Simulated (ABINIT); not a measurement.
# Quasiparticle gap of BaTe (Fm-3m) in ABINIT, part 2 of 3

Aim: the G0W0 gap of BaTe (Fm-3m) on PBE, step by step.

ABINIT 10.8.3.22 (patched build); PBE and many-body steps on it, plane waves. Known limits of the many-body steps: not at the basis limit; exchange with frozen shells missing; no spin-orbit coupling; coarse k mesh.

So far. Step 2 (Ground state): The gap is indirect, with the least direct gap 0.37 eV higher.

The database entry behind the starting cell differs from later determinations by our own check (about 0.2 % short), so it need not match the best structure at ambient conditions.

**3. Bands along the symmetry lines**

Level of this step: DFT, PBE, plane waves, norm-conserving pseudopotentials (ABINIT).

The cheap functional maps the bands first; the places of the edges decide which points the dearer methods must see.

run.abi reads:

```
acell 3*1.0 Angstrom
rprim 
  -0.000000000000 3.493000000000 3.493000000000
  3.493000000000 -0.000000000000 3.493000000000
  3.493000000000 3.493000000000 -0.000000000000
ntypat 2
znucl 56 52
natom 2
typat 1 2
xred 
  0.000000000000 0.000000000000 0.000000000000
  0.500000000000 0.500000000000 0.500000000000
pp_dirpath "pseudos"
pseudos "Ba.upf, Te.upf"
ecut 34
iscf -2
irdden 1
kptopt 0
nkpt 50
kpt 
  0.00000000 0.00000000 0.00000000
  0.06250000 0.00000000 0.06250000
  0.12500000 0.00000000 0.12500000
  0.18750000 0.00000000 0.18750000
  0.25000000 0.00000000 0.25000000
  0.31250000 0.00000000 0.31250000
  0.37500000 0.00000000 0.37500000
  0.43750000 0.00000000 0.43750000
  0.50000000 0.00000000 0.50000000
  0.51562500 0.03125000 0.51562500
  0.53125000 0.06250000 0.53125000
  0.54687500 0.09375000 0.54687500
  0.56250000 0.12500000 0.56250000
  0.57812500 0.15625000 0.57812500
  0.59375000 0.18750000 0.59375000
  0.60937500 0.21875000 0.60937500
  0.62500000 0.25000000 0.62500000
  0.37500000 0.37500000 0.75000000
  0.32812500 0.32812500 0.65625000
  0.28125000 0.28125000 0.56250000
  0.23437500 0.23437500 0.46875000
  0.18750000 0.18750000 0.37500000
  0.14062500 0.14062500 0.28125000
  0.09375000 0.09375000 0.18750000
  0.04687500 0.04687500 0.09375000
  0.00000000 0.00000000 0.00000000
  0.06250000 0.06250000 0.06250000
  0.12500000 0.12500000 0.12500000
  0.18750000 0.18750000 0.18750000
  0.25000000 0.25000000 0.25000000
  0.31250000 0.31250000 0.31250000
  0.37500000 0.37500000 0.37500000
  0.43750000 0.43750000 0.43750000
  0.50000000 0.50000000 0.50000000
  0.50000000 0.46875000 0.53125000
  0.50000000 0.43750000 0.56250000
  0.50000000 0.40625000 0.59375000
  0.50000000 0.37500000 0.62500000
  0.50000000 0.34375000 0.65625000
  0.50000000 0.31250000 0.68750000
  0.50000000 0.28125000 0.71875000
  0.50000000 0.25000000 0.75000000
  0.50000000 0.21875000 0.71875000
  0.50000000 0.18750000 0.68750000
  0.50000000 0.15625000 0.65625000
  0.50000000 0.12500000 0.62500000
  0.50000000 0.09375000 0.59375000
  0.50000000 0.06250000 0.56250000
  0.50000000 0.03125000 0.53125000
  0.50000000 0.00000000 0.50000000
istwfk *1
nband 20
nbdbuf 2
tolwfr 1e-08
nstep 40
prtwf 0
prtvol 0
indata_prefix "in"
outdata_prefix "out"
tmpdata_prefix "tmp"
```

Command:

```sh
$ abinit run.abi > log
```

Numbers of over 12 decimals in the logs are rounded to 6 here.

Output:

```text
.Version 10.8.3.22 of ABINIT. v10.8.2 released Aug 2026.

 Symmetries : space group Fm -3 m (#225); Bravais cF (face-center cubic)
[... echo of the input left out ...]
== DATASET  1 ==================================================================
-   mpi_nproc: 1, omp_nthreads: -1 (-1 if OMP is not activated)

--- !DatasetInfo
iteration_state: {dtset: 1, }
dimensions: {natom: 2, nkpt: 50, mband: 20, nsppol: 1, nspinor: 1, nspden: 1, mpw: 5577, }
cutoff_energies: {ecut:  34.0, pawecutdg:  -1.0, }
electrons: {nelect:   2.60000000E+01, charge:   0.00000000E+00, occopt:   1.00000000E+00, tsmear:   1.00000000E-02, }

 Real(R)+Recip(G) space primitive vectors, cartesian coordinates (Bohr,Bohr^-1):
 R(1)=  0.0000000  6.6008134  6.6008134  G(1)= -0.0757482  0.0757482  0.0757482
 R(2)=  6.6008134  0.0000000  6.6008134  G(2)=  0.0757482 -0.0757482  0.0757482
 R(3)=  6.6008134  6.6008134  0.0000000  G(3)=  0.0757482  0.0757482 -0.0757482
 Unit cell volume ucvol=  5.7520461E+02 bohr^3
 Angles (23,13,12)=  6.00000000E+01  6.00000000E+01  6.00000000E+01 degrees

 getcut: wavevector=  0.0000  0.0000  0.0000  ngfft=  50  50  50
         ecut(hartree)=     34.000   => boxcut(ratio)=   2.04139

--- Pseudopotential description ------------------------------------------------
- Ba Generated using ONCVPSP code by D. R. Hamann
- 56.00000  10.00000  171031                  znucl, zion, pspdat
12 -101130 2 -1 1958                          pspcod,pspxc,lmax,lloc,mmax
     nproj     2     2     2
  pspatm : epsatm=   26.75150155
         --- l  ekb(1:nproj) -->
             0    6.667868    0.674319
             1    5.008801    0.408242
             2    2.532546    0.415477
 pspatm: atomic psp has been read  and splines computed

- Te Generated using ONCVPSP code by D. R. Hamann
- 52.00000  16.00000  171031                  znucl, zion, pspdat
12 -101130 2 -1 1294                          pspcod,pspxc,lmax,lloc,mmax
     nproj     2     2     2
  pspatm : epsatm=   36.72599971
         --- l  ekb(1:nproj) -->
[...]
pspatm: atomic psp has been read  and splines computed

--------------------------------------------------------------------------------

================================================================================
 prteigrs : about to open file out_EIG
 Non-SCF case, kpt    1 (  0.00000  0.00000  0.00000), residuals and eigenvalues=
  3.96E-09  7.97E-09  1.48E-09  3.41E-09  4.86E-09  4.54E-09  1.46E-09  2.38E-09
  6.41E-09  4.34E-09  1.95E-09  2.41E-09  6.20E-09  3.30E-09  1.51E-09  3.07E-09
  5.67E-09  7.02E-09  3.94E-09  1.03E-08
 -1.1524E+00 -1.1524E+00 -1.1520E+00 -1.1520E+00 -1.1520E+00 -8.5830E-01
 -3.1210E-01 -3.1210E-01 -3.1210E-01 -2.1706E-01  1.3362E-01  1.3362E-01
  1.3362E-01  2.4209E-01  2.4232E-01  2.4232E-01  2.4232E-01  2.6525E-01
  2.6525E-01  3.8839E-01
 Non-SCF case, kpt    2 (  0.06250  0.00000  0.06250), residuals and eigenvalues=
[...]
2.7689E-01  3.9466E-01
 Non-SCF case, kpt    3 (  0.12500  0.00000  0.12500), residuals and eigenvalues=
[...]
8.11E-09  7.11E-09  7.81E-09  1.90E-07
[...]
3.1111E-01  4.1186E-01
[...]
Non-SCF case, kpt   49 (  0.50000  0.03125  0.53125), residuals and eigenvalues=
[...]
3.4671E-01  4.2039E-01
 Non-SCF case, kpt   50 (  0.50000  0.00000  0.50000), residuals and eigenvalues=
[...]
-3.1995E-01 -3.1525E-01 -3.1525E-01 -2.0948E-01  9.2700E-02  1.1990E-01
  1.1990E-01  1.9024E-01  2.9817E-01  3.0622E-01  3.4136E-01  3.4669E-01
  3.4669E-01  4.2030E-01

--- !ResultsGS
iteration_state: {dtset: 1, }
comment   : Summary of ground state results
lattice_vectors:
- [ -0.0000000,   6.6008134,   6.6008134, ]
- [  6.6008134,  -0.0000000,   6.6008134, ]
- [  6.6008134,   6.6008134,  -0.0000000, ]
lattice_lengths: [   9.33496,    9.33496,    9.33496, ]
lattice_angles: [ 60.000,  60.000,  60.000, ] # degrees, (23, 13, 12)
lattice_volume:   5.7520461E+02
convergence: {deltae:  0.000E+00, res2:  0.000E+00, residm:  9.937E-09, diffor:  0.000E+00, }
etotal    :  -1.33080750E+02
entropy   :   0.00000000E+00
fermie    :   1.33616166E-01
cartesian_stress_tensor: null
pressure_GPa: null
xred      :
- [  0.0000E+00,   0.0000E+00,   0.0000E+00, Ba]
- [  5.0000E-01,   5.0000E-01,   5.0000E-01, Te]
cartesian_forces: null
force_length_stats: {min: null, max: null, mean: null, }

 Integrated electronic density in atomic spheres:
 ------------------------------------------------
 Atom  Sphere_radius  Integrated_density
[...]
================================================================================

 ----iterations are completed or convergence reached----

 Mean square residual over all n,k,spin=   43.616E-10; max=  99.367E-10
 reduced coordinates (array xred) for    2 atoms
       0.000000000000      0.000000000000      0.000000000000
       0.500000000000      0.500000000000      0.500000000000

 cartesian coordinates (angstrom) at end:
[...]
length scales=  1.889726125908  1.889726125908  1.889726125908 bohr
              =  1.000000000000  1.000000000000  1.000000000000 angstroms
 prteigrs : about to open file out_EIG
 Eigenvalues (hartree) for nkpt=  50  k points:
 kpt#   1, nband= 20, wtk=  1.00000, kpt=  0.0000  0.0000  0.0000 (reduced coord)
[...]
kpt#   2, nband= 20, wtk=  1.00000, kpt=  0.0625  0.0000  0.0625 (reduced coord)
[...]
kpt#   3, nband= 20, wtk=  1.00000, kpt=  0.1250  0.0000  0.1250 (reduced coord)
[...]
kpt#  49, nband= 20, wtk=  1.00000, kpt=  0.5000  0.0313  0.5313 (reduced coord)
[...]
0.34087    0.34484    0.34671    0.42039
 kpt#  50, nband= 20, wtk=  1.00000, kpt=  0.5000  0.0000  0.5000 (reduced coord)
  -1.15238   -1.15236   -1.15201   -1.15200   -1.15200   -0.85761   -0.31995   -0.31525
  -0.31525   -0.20948    0.09270    0.11990    0.11990    0.19024    0.29817    0.30622
   0.34136    0.34669    0.34669    0.42030

== END DATASET(S) ==============================================================
================================================================================

 -outvars: echo values of variables after computation  --------
            nband          20
             nkpt          50
          spgroup         225
 [... the other variables as echoed above ...]

 Calculation completed.
```

Numbers from this step:

```
gap                        : 1.541 eV
k of the valence top       : 0, 0, 0
k of the conduction bottom : 0.5, 0, 0.5
least direct gap           : 1.914 eV
```

The gap is 1.541 eV, as in the run before at this level.

Electronic bands along the path, in eV, zero at the top of the highest filled band:

| point | band 10 | band 11 | band 12 | band 13 | band 14 | band 15 | band 16 | band 17 |
| --- | --- | --- | --- | --- | --- | --- | --- | --- |
| Γ | -9.54 | 0.00 | 0.00 | 0.00 | 2.95 | 2.96 | 2.96 | 2.96 |
| X | -9.34 | -1.11 | -0.37 | -0.37 | 1.54 | 4.48 | 4.70 | 5.65 |
| U | -9.14 | -1.26 | -1.04 | -0.76 | 2.59 | 5.04 | 5.22 | 5.24 |
| jump to K | -9.14 | -1.26 | -1.04 | -0.76 | 2.59 | 5.04 | 5.22 | 5.24 |
| Γ | -9.54 | 0.00 | 0.00 | 0.00 | 2.95 | 2.96 | 2.96 | 2.96 |
| L | -8.80 | -2.23 | -1.12 | -1.12 | 4.20 | 4.81 | 4.95 | 4.95 |
| W | -9.13 | -1.27 | -0.93 | -0.93 | 3.54 | 3.54 | 4.87 | 5.19 |
| X | -9.34 | -1.11 | -0.37 | -0.37 | 1.54 | 4.48 | 4.70 | 5.65 |

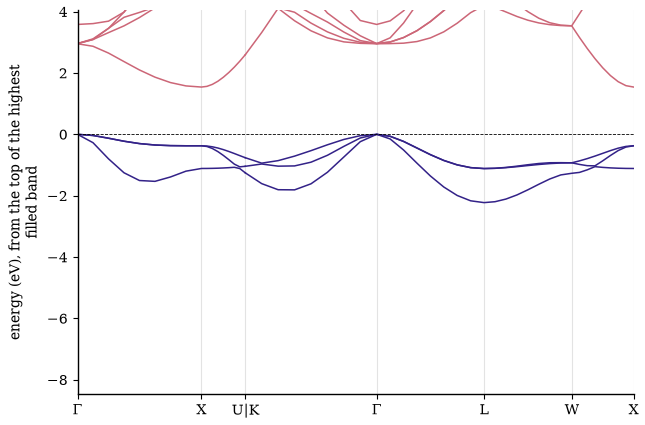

Electronic bands along the path; lines of filled and empty bands in two colours.

**4. Empty states on the mesh, 2×2×2 mesh, 58 bands**

The sums over transitions need many empty states on a uniform mesh; this step solves for them.

run.abi reads:

```
acell 3*1.0 Angstrom
rprim 
  -0.000000000000 3.493000000000 3.493000000000
  3.493000000000 -0.000000000000 3.493000000000
  3.493000000000 3.493000000000 -0.000000000000
ntypat 2
znucl 56 52
natom 2
typat 1 2
xred 
  0.000000000000 0.000000000000 0.000000000000
  0.500000000000 0.500000000000 0.500000000000
pp_dirpath "pseudos"
pseudos "Ba.upf, Te.upf"
ecut 34
ngkpt 2 2 2
nshiftk 1
shiftk 0 0 0
kptopt 1
chksymbreak 0
iscf -2
irdden 1
istwfk *1
nband 58
nbdbuf 4
tolwfr 1e-09
nstep 60
prtvol 0
indata_prefix "in"
outdata_prefix "out"
tmpdata_prefix "tmp"
```

Command:

```sh
$ abinit run.abi > log
```

Output:

```text
.Version 10.8.3.22 of ABINIT. v10.8.2 released Aug 2026.

 Symmetries : space group Fm -3 m (#225); Bravais cF (face-center cubic)
[... echo of the input left out ...]
== DATASET  1 ==================================================================
-   mpi_nproc: 1, omp_nthreads: -1 (-1 if OMP is not activated)

--- !DatasetInfo
iteration_state: {dtset: 1, }
dimensions: {natom: 2, nkpt: 3, mband: 58, nsppol: 1, nspinor: 1, nspden: 1, mpw: 5577, }
cutoff_energies: {ecut:  34.0, pawecutdg:  -1.0, }
electrons: {nelect:   2.60000000E+01, charge:   0.00000000E+00, occopt:   1.00000000E+00, tsmear:   1.00000000E-02, }

 Real(R)+Recip(G) space primitive vectors, cartesian coordinates (Bohr,Bohr^-1):
 R(1)=  0.0000000  6.6008134  6.6008134  G(1)= -0.0757482  0.0757482  0.0757482
 R(2)=  6.6008134  0.0000000  6.6008134  G(2)=  0.0757482 -0.0757482  0.0757482
 R(3)=  6.6008134  6.6008134  0.0000000  G(3)=  0.0757482  0.0757482 -0.0757482
 Unit cell volume ucvol=  5.7520461E+02 bohr^3
 Angles (23,13,12)=  6.00000000E+01  6.00000000E+01  6.00000000E+01 degrees

 getcut: wavevector=  0.0000  0.0000  0.0000  ngfft=  50  50  50
         ecut(hartree)=     34.000   => boxcut(ratio)=   2.04139

--- Pseudopotential description ------------------------------------------------
- Ba Generated using ONCVPSP code by D. R. Hamann
- 56.00000  10.00000  171031                  znucl, zion, pspdat
12 -101130 2 -1 1958                          pspcod,pspxc,lmax,lloc,mmax
     nproj     2     2     2
  pspatm : epsatm=   26.75150155
         --- l  ekb(1:nproj) -->
             0    6.667868    0.674319
             1    5.008801    0.408242
             2    2.532546    0.415477
 pspatm: atomic psp has been read  and splines computed

- Te Generated using ONCVPSP code by D. R. Hamann
- 52.00000  16.00000  171031                  znucl, zion, pspdat
12 -101130 2 -1 1294                          pspcod,pspxc,lmax,lloc,mmax
     nproj     2     2     2
  pspatm : epsatm=   36.72599971
         --- l  ekb(1:nproj) -->
[...]
pspatm: atomic psp has been read  and splines computed

--------------------------------------------------------------------------------

================================================================================
 prteigrs : about to open file out_EIG
 Non-SCF case, kpt    1 (  0.00000  0.00000  0.00000), residuals and eigenvalues=
  5.63E-10  7.04E-10  1.39E-10  2.29E-10  6.37E-10  4.79E-10  1.96E-10  2.63E-10
  7.86E-10  3.26E-10  1.88E-10  3.96E-10  8.08E-10  3.02E-10  1.48E-10  3.26E-10
  9.26E-10  4.75E-10  9.94E-10  6.39E-10  2.53E-10  3.57E-10  8.33E-10  3.11E-10
[...]
1.17E-09  8.99E-09
 -1.1524E+00 -1.1524E+00 -1.1520E+00 -1.1520E+00 -1.1520E+00 -8.5830E-01
 -3.1210E-01 -3.1210E-01 -3.1210E-01 -2.1706E-01  1.3362E-01  1.3362E-01
  1.3362E-01  2.4209E-01  2.4232E-01  2.4232E-01  2.4232E-01  2.6525E-01
[...]
1.0002E+00  1.0002E+00  1.0206E+00  1.0206E+00  1.0206E+00  1.1084E+00
  1.1399E+00  1.1462E+00  1.1462E+00  1.1462E+00  1.2169E+00  1.2169E+00
  1.2169E+00  1.2212E+00  1.2212E+00  1.2212E+00
 prteigrs : prtvol=0 or 1, do not print more k-points.

--- !ResultsGS
iteration_state: {dtset: 1, }
comment   : Summary of ground state results
lattice_vectors:
- [ -0.0000000,   6.6008134,   6.6008134, ]
- [  6.6008134,  -0.0000000,   6.6008134, ]
- [  6.6008134,   6.6008134,  -0.0000000, ]
lattice_lengths: [   9.33496,    9.33496,    9.33496, ]
lattice_angles: [ 60.000,  60.000,  60.000, ] # degrees, (23, 13, 12)
lattice_volume:   5.7520461E+02
convergence: {deltae:  0.000E+00, res2:  0.000E+00, residm:  9.995E-10, diffor:  0.000E+00, }
etotal    :  -1.33080750E+02
entropy   :   0.00000000E+00
fermie    :   1.33616166E-01
cartesian_stress_tensor: null
pressure_GPa: null
xred      :
- [  0.0000E+00,   0.0000E+00,   0.0000E+00, Ba]
- [  5.0000E-01,   5.0000E-01,   5.0000E-01, Te]
cartesian_forces: null
force_length_stats: {min: null, max: null, mean: null, }

 Integrated electronic density in atomic spheres:
 ------------------------------------------------
 Atom  Sphere_radius  Integrated_density
[...]
================================================================================

 ----iterations are completed or convergence reached----

 Mean square residual over all n,k,spin=   49.676E-11; max=  99.952E-11
 reduced coordinates (array xred) for    2 atoms
       0.000000000000      0.000000000000      0.000000000000
       0.500000000000      0.500000000000      0.500000000000

 cartesian coordinates (angstrom) at end:
    1      0.000000     0.000000     0.000000
    2      3.493000     3.493000     3.493000
 length scales=  1.889726125908  1.889726125908  1.889726125908 bohr
              =  1.000000000000  1.000000000000  1.000000000000 angstroms
 prteigrs : about to open file out_EIG
 Eigenvalues (hartree) for nkpt=   3  k points:
 kpt#   1, nband= 58, wtk=  0.12500, kpt=  0.0000  0.0000  0.0000 (reduced coord)
[...]
0.99575    1.00023    1.00023    1.00023    1.02058    1.02058    1.02058    1.10845
   1.13993    1.14615    1.14615    1.14615    1.21687    1.21687    1.21687    1.22117
   1.22117    1.22117
 prteigrs : prtvol=0 or 1, do not print more k-points.

== END DATASET(S) ==============================================================
================================================================================

 -outvars: echo values of variables after computation  --------
            nband          58
             nkpt           3
          spgroup         225
 [... the other variables as echoed above ...]

 Calculation completed.
```

Numbers from this step:

```yaml
gap: 1.541 eV
k_of_the_valence_top: 0, 0, 0
k_of_the_conduction_bottom: 0.5, 0.5, 0
least_direct_gap: 1.914 eV
k_points_computed: 3
lowest_point_of_the_top_converged_band_above_the_valence_top: 29.48 eV
```

On this mesh the gap is 1.541 eV.

**5. Screening, 2×2×2 mesh, 54 bands, screening to 98 eV**

The RPA dielectric matrix is built and inverted for each q.

This step: RPA screening on PBE, plane waves, norm-conserving pseudopotentials.

Changes to run.abi since step 4:

```diff
@@ -20,10 +20,11 @@
 chksymbreak 0
-iscf -2
-irdden 1
 istwfk *1
-nband 58
-nbdbuf 4
-tolwfr 1e-09
-nstep 60
-prtvol 0
+occopt 1
+irdwfk 1
+optdriver 3
+nband 54
+ecuteps 3.6
+inclvkb 2
+awtr 1
+symchi 1
 indata_prefix "in"
```

Command:

```sh
$ abinit run.abi > log
```

Output:

```text
.Version 10.8.3.22 of ABINIT. v10.8.2 released Aug 2026.

 Symmetries : space group Fm -3 m (#225); Bravais cF (face-center cubic)
[... echo of the input left out ...]
== DATASET  1 ==================================================================
-   mpi_nproc: 1, omp_nthreads: -1 (-1 if OMP is not activated)

--- !DatasetInfo
iteration_state: {dtset: 1, }
dimensions: {natom: 2, nkpt: 3, mband: 54, nsppol: 1, nspinor: 1, nspden: 1, mpw: 5577, }
cutoff_energies: {ecut:  34.0, pawecutdg:  -1.0, }
electrons: {nelect:   2.60000000E+01, charge:   0.00000000E+00, occopt:   1.00000000E+00, tsmear:   1.00000000E-02, }

 SCREENING: Calculation of the susceptibility and dielectric matrices

 Based on a program developped by R.W. Godby, V. Olevano, G. Onida, and L. Reining.
 Incorporated in ABINIT by V. Olevano, G.-M. Rignanese, and M. Torrent.
.Using double precision arithmetic ; gwpc =  8

[... cell and pseudopotentials left out ...]
--------------------------------------------------------------------------------

 ==== K-mesh for the wavefunctions ====
 Number of points in the irreducible wedge :     3
[... list of points left out ...]
 Together with 48 symmetry operations and time-reversal symmetry
 yields     8 points in the full Brillouin Zone.

 ==== Q-mesh for the screening function ====
 Number of points in the irreducible wedge :     3
[... list of points left out ...]
 Together with 48 symmetry operations and time-reversal symmetry
 yields     8 points in the full Brillouin Zone.

 setmesh: FFT mesh size selected  =    32x   32x   32
          total number of points  =        32768

 vcoul_init : cutoff-mode = AUXILIARY_FUNCTION
 q-points for optical limit:   1
     1)      0.000010    0.000020    0.000030

- screening: taking advantage of time-reversal symmetry
- Maximum band index for partially occupied states nbvw = 13
- Remaining bands to be divided among processors   nbcw = 41
- Number of bands treated by each node ~41

 Number of electrons calculated from density =   26.0000; Expected =   26.0000
 average of density, n =  0.045201
 r_s =    1.7415
 omega_plasma =   20.5084 [eV]

 calculating chi0 at frequencies [eV] :
  1    0.000000E+00    0.000000E+00
  2    0.000000E+00    2.050837E+01

--------------------------------------------------------------------------------
  q-point number  1        q = ( 0.000000, 0.000000, 0.000000) [r.l.u.]
--------------------------------------------------------------------------------
[... chi0 elements left out ...]
 For q-point:  0.000010 0.000020 0.000030
  dielectric constant =  11.4393
  dielectric constant without local fields =  13.8371

  Average fulfillment of the sum rule on Im[epsilon] for q-point    1 :     50.40  [%]
[... wings left out ...]
  q-point number  2        q = ( 0.500000, 0.000000, 0.000000) [r.l.u.]
--------------------------------------------------------------------------------
[... chi0 elements left out ...]
  Average fulfillment of the sum rule on Im[epsilon] for q-point    2 :     60.04  [%]

 [... 1 further q-points ...]
```

Numbers from this step:

```yaml
eps_infinity_with_local_fields_on_this_mesh_along_the_program_s_q_direction: 11.44
the_same_without_local_fields: 13.84
plasma_frequency: 20.51 eV
plane_waves_in_the_screening_matrix: 169
```

Local fields lower ε∞ by 17 %. On a Γ-centred mesh this coarse the value itself is usually too large, while a short band sum pulls it down.

(Continued in part 3 of 3.)

[Paths, hosts, dates, memory and timing lines, banners, echoed tables and standing remarks are left out of the program output.]

[Logs are printed without paths, hosts, clocks, repeated set-up lines and the standing remarks that a program may print on its own settings, such as how far it seeks lower states.]

[Runs of the session that timed out or met a known fault of the program may be left out.]

[Hosts, paths, dates, database ids (printed as entryN), source tags and the programs' standing remarks are cut or masked in the printed files.]

[G0W0 gaps are taken among the corrected bands and points alone; a level outside them can change the order at an edge.]

[Where the unnamed code stands beside ABINIT at settings called matched, ABINIT's density can come from a denser mesh and the files from another edition; pairs whose starting gaps differed by over 0.03 eV were left out, so agreement reads better than it is.]
